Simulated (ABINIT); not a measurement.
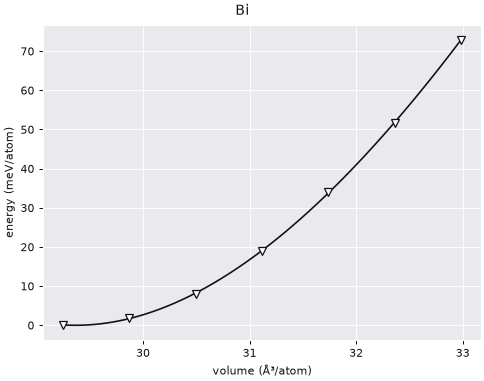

The figure shows the energy against volume for Bi, space group Im-3m (No. 229).

Cell as given: a = 3.432 Å, b = 3.432 Å, c = 3.432 Å, α = 109.47°, β = 109.47°, γ = 109.47°; 1 atom.

How it was computed, with ABINIT 10.8.3: plane-wave DFT, no spin polarisation; energies at scaled volumes of the given cell, shape and fractions fixed, counted from the fit's minimum, third-order Birch-Murnaghan fit. Level: LDA-PZ.

- k mesh: 9×9×9
- occupations: Fermi–Dirac
- smearing width: 0.05 eV
- potentials: JTH PAW LDA v2.0
- wave cutoff: 408.2 eV
- program settings: ecut fine grid 816.342 eV

Give the fitted equation-of-state parameters.

A third-order Birch–Murnaghan fit gives V0 = 29.37 Å³/atom, B0 = 65.8 GPa and B′ = 4.8.

Note: pressures at fixed basis lie under the slope of the energies; spin-orbit coupling left out, heavy elements; the cutoff is too low for a sound stress, which is left out.

The computed values:

```csv
volume (Å³/atom),energy (meV/atom)
29.25,0.06
29.87,1.87
30.49,8.06
31.12,19.05
31.74,33.99
32.36,51.67
32.98,72.91
```

The LDA-PZ equation of state behind this needed 36 s of wall time on one thread of Intel Xeon at 2.7 GHz. Launch command: `abinit run.abi > log 2>&1`. The host was shared with other jobs.
